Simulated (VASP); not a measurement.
# Neighbours in BaCo₂As₂, shell by shell

BaCo₂As₂ (space group I4/mmm, No. 139), a = 3.992 Å and c = 12.563 Å. The picture shows the structure after relaxing cell and atoms with PBE in VASP.

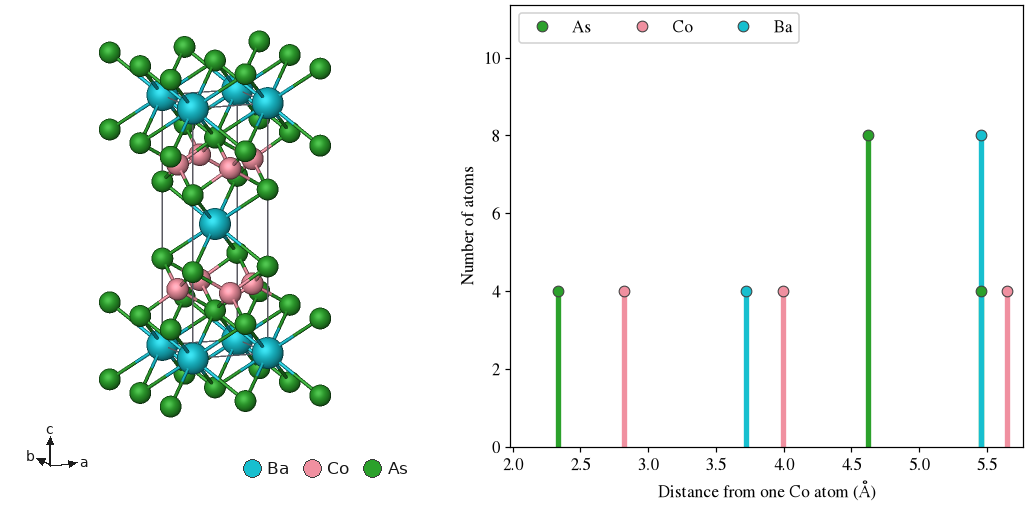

Counting outward from one Co, the atoms come in shells: 4 As at 2.33 Å, 4 Co at 2.82 Å, 4 Ba at 3.72 Å and 4 Co at 3.99 Å. A pair distribution function has its peaks at these distances, each broadened by the atoms' motion. The nearest other Co atoms lie 2.82 Å away, 1.21 times as far as the first shell.

| distance (Å) | element | atoms |
| --- | --- | --- |
| 2.331 | As | 4 |
| 2.823 | Co | 4 |
| 3.721 | Ba | 4 |
| 3.992 | Co | 4 |
| 4.623 | As | 8 |
| 5.455 | As | 4 |
| 5.458 | Ba | 8 |
| 5.646 | Co | 4 |

Cost of the run (VASP, cell relaxation, PBE, spin-polarised, BaCo2As2, 5 atoms, k-mesh 10×10×10, cutoff 450 eV): 17 min of wall time on 8 MPI ranks of Intel Xeon Platinum 8259CL at 2.50GHz (Skylake/Cascade Lake), shared host.
